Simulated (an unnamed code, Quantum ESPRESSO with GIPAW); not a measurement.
# CaAlF5: from the crystal structure to its NMR spectrum, part 2 of 2

What would the 43Ca NMR spectrum of CaAlF5 look like, and which site gives which line?

Quantum ESPRESSO with GIPAW; PBEsol.

So far. Step 3 (Shieldings): In this run the largest span is that of F(1) (site symmetry 1), with principal values 221.5, 233.1 and 393.4 ppm.

### Step 4. Quadrupolar couplings

Level of this step: DFT, PBEsol, plane-wave PAW, default files, scalar-relativistic, field gradients (unnamed code).

43Ca and 27Al have a quadrupole moment, which couples to the field gradient and broadens the lines. The gradient is a property of the ground-state density and needs no response; it is taken from a second code that counts the whole PAW charge. C_Q = eQV_zz/h, with Q = -0.0408 barn for 43Ca, 0.1466 barn for 27Al.

This step: DFT, PBEsol, plane-wave PAW, default files (PAW set soft_2), scalar-relativistic, field gradients (unnamed code), on the same atoms.

File input.yaml:

```yaml
crystal:
  lattice:
    - [4.356, -3.1585, 0.0]
    - [4.356, 3.1585, 0.0]
    - [-3.1104707237, 0.0, 6.6582860315]
  atoms:
    - { symbol: Ca, position: [0.5431313237, 0.4568686763, 0.25] }
    - { symbol: Ca, position: [0.4568686763, 0.5431313237, 0.75] }
    - { symbol: Al, position: [0.0, 0.0, 0.0] }
    - { symbol: Al, position: [0.0, 0.0, 0.5] }
    - { symbol: F, position: [0.7588320415, 0.794380153, 0.8857864265] }
    - { symbol: F, position: [0.205619847, 0.2411679585, 0.6142135735] }
    - { symbol: F, position: [0.2411679585, 0.205619847, 0.1142135735] }
    - { symbol: F, position: [0.794380153, 0.7588320415, 0.3857864265] }
    - { symbol: F, position: [0.7261417117, 0.2968987318, 0.97363222] }
    - { symbol: F, position: [0.7031012682, 0.2738582883, 0.52636778] }
    - { symbol: F, position: [0.2738582883, 0.7031012682, 0.02636778] }
    - { symbol: F, position: [0.2968987318, 0.7261417117, 0.47363222] }
    - { symbol: F, position: [0.9407816301, 0.0592183699, 0.25] }
    - { symbol: F, position: [0.0592183699, 0.9407816301, 0.75] }
kpoints:
  mp_grid: { grid: [4, 4, 3] }
scf:
  occupations: { method: fixed }
hamiltonian:
  xc: pbesol
  pseudopotentials: { kind: paw, frozen_core: stored }
output:
  forces: false
  stress: false
  efg: { quadrupole_moments_barn: { Ca: -0.0408, Al: 0.1466 } }
```

The run is started by

```console
$ dft run input.yaml --threads 4 --pin off --max-ram 16384MiB --backend cpu --events-out ev --progress --plain --runs-dir out
```

Log:

```text
[... set-up, SCF cycles and energies left out ...]
--- PAW observables at the nuclei: V_zz in 10²¹ V/m², potentials from the cell's mean, atoms counted from 1 ---
  atom   1  Ca V_zz =    -2.447710   η = 0.7666   by run symmetry: allowed   C_q = +2.4148 MHz
  atom   2  Ca V_zz =    -2.447710   η = 0.7666   by run symmetry: allowed   C_q = +2.4148 MHz
  atom   3  Al V_zz =    +2.425154   η = 0.9308   by run symmetry: allowed   C_q = +8.5966 MHz
  atom   4  Al V_zz =    +2.425154   η = 0.9308   by run symmetry: allowed   C_q = +8.5966 MHz
  atom   5  F  V_zz =    +8.547186   η = 0.0719   by run symmetry: allowed
  atom   6  F  V_zz =    +8.547186   η = 0.0719   by run symmetry: allowed
  atom   7  F  V_zz =    +8.547186   η = 0.0719   by run symmetry: allowed
  atom   8  F  V_zz =    +8.547186   η = 0.0719   by run symmetry: allowed
  atom   9  F  V_zz =    +6.839725   η = 0.7661   by run symmetry: allowed
  atom  10  F  V_zz =    +6.839725   η = 0.7661   by run symmetry: allowed
  atom  11  F  V_zz =    +6.839725   η = 0.7661   by run symmetry: allowed
  atom  12  F  V_zz =    +6.839725   η = 0.7661   by run symmetry: allowed
  atom  13  F  V_zz =   +10.349228   η = 0.5461   by run symmetry: allowed
  atom  14  F  V_zz =   +10.349228   η = 0.5461   by run symmetry: allowed
[the lines on potentials at the nuclei are left out]
```

It took 3.7 s on 4 threads of Arm Neoverse V1, shared host; peak memory 0.62 GiB; 11 s of CPU time.

Among nuclei of half-integer spin the second-order effect is largest for 27Al on Al (spin 5/2, C_Q 8.60 MHz): at 9.4 T it moves the centre of gravity of the MAS line by -52 ppm from δ_iso, and by a quarter of that at twice the field, by δ_Q = −(3/40)(C_Q/ν0)²(1 + η²/3)[I(I+1) − 3/4]/[I²(2I−1)²] × 10⁶ ppm with ν0 = 104.4 MHz.

### Step 5. Sites, surroundings and shifts

A shielding is counted from the bare nucleus and a shift from a reference compound, with the opposite sign. A fitted line does better than one reference, as its slope takes up part of the functional's error.

Shifts follow from reference lines fitted to measured solids with this functional and these files. 43Ca: δ = (1116 − σ) / 1.218, zero at aqueous Ca2+, fitted to 5 measured values, from CaCl2, CaCrO4, Ca(OH)2, CaSO4·2H2O and CaO, with a scatter of 6.0 ppm r.m.s., with σ taken with the shape term of a sphere (7.4 ppm here). Kinds of site that fitted badly were split off after the misses were seen, so the scatter is that of the points kept.

Covalently bonded atoms count as neighbours within 1.18 times the sum of their radii. Otherwise a cation's neighbours lie within 1.2 times its shortest bond (1.3 for large cations, each anion's radius taken off where they differ), and an anion's are the cations that count it.

```
site  atom no.  atoms in cell    surroundings     bonds (Å)  δ_iso (ppm)  C_Q (MHz)   η_Q
  Ca         1              2            CaF7  2.19 to 2.51          -19       2.41  0.77
  Al         3              2            AlF6  1.77 to 1.87            -       8.60  0.93
F(1)         5              4   bound to AlCa  1.77 to 2.19            -          -     -
F(2)         9              4  bound to AlCa2  1.82 to 2.34            -          -     -
F(3)        13              2  bound to Al2Ca  1.87 to 2.51            -          -     -
```

By surroundings the F shieldings are 2-coordinate: 282.7; 3-coordinate: 271.8 to 306.1 ppm.

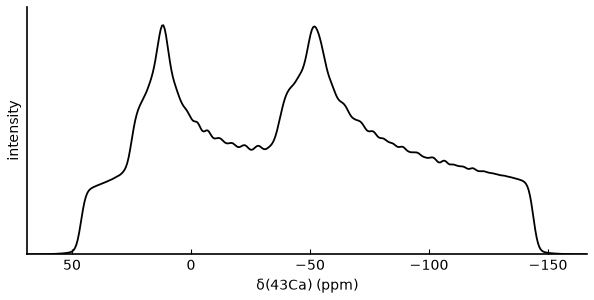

Simulated spectrum: 43Ca static powder, 9.4 T (27.0 MHz), central transition to second order, lines broadened by 3.8 ppm; rigid lattice, with dipolar and J couplings and satellite transitions left out. Most prominent maxima (ppm: height): 11.6: 1.00, -51.9: 0.99.

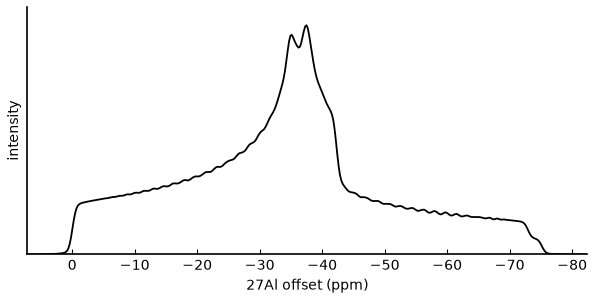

Simulated spectrum: 27Al fast MAS, 11.7 T (129.9 MHz), central transition to second order, lines broadened by 1.1 ppm; the axis counts ppm from the isotropic position of Al, as −Δσ; rigid lattice, with dipolar and J couplings and satellite transitions left out. Most prominent maxima (ppm: height): -35.1: 0.96, -37.5: 1.00.

### Step 6. Results

```json
{
 "43Ca shift": "-19 ppm",
 "43Ca size of C_Q": "2.41 MHz",
 "27Al shielding without shape term": "547.8 ppm",
 "27Al size of C_Q": "8.60 MHz",
 "19F shielding without shape term": "271.8, 282.7, 306.1 ppm"
}
```

In words: 43Ca has one site (CaF7), with isotropic shift -19 ppm and C_Q 2.41 MHz. No sound run at another cutoff or mesh is at hand, so convergence rests on the f-sum rule and on experience with these files. Semilocal functionals place the empty 3d states of Ca too low, which is known to deshield neighbouring F too much. This build of gipaw.x prints that it is not audited and that its numbers are no references by themselves. It also reports spline_ps as false although the input sets it; why was not traced. The field gradients use PAW files made for PBE.

[Banner, clock, file and message-heading lines were taken out of the pw.x and gipaw.x logs.]

[Logs are printed without paths, hosts, clocks, repeated set-up lines and the standing remarks that a program may print on its own settings, such as how far it seeks lower states.]

[Hosts, paths, dates, database ids (printed as entryN), source tags and the programs' standing remarks are cut or masked in the printed files.]

[Where no reference line passes its bar on scatter, no shift is given, so a measured shift of this compound may stand uncompared.]

[This study's Quantum ESPRESSO runs used a patched development version (8.0dev).]
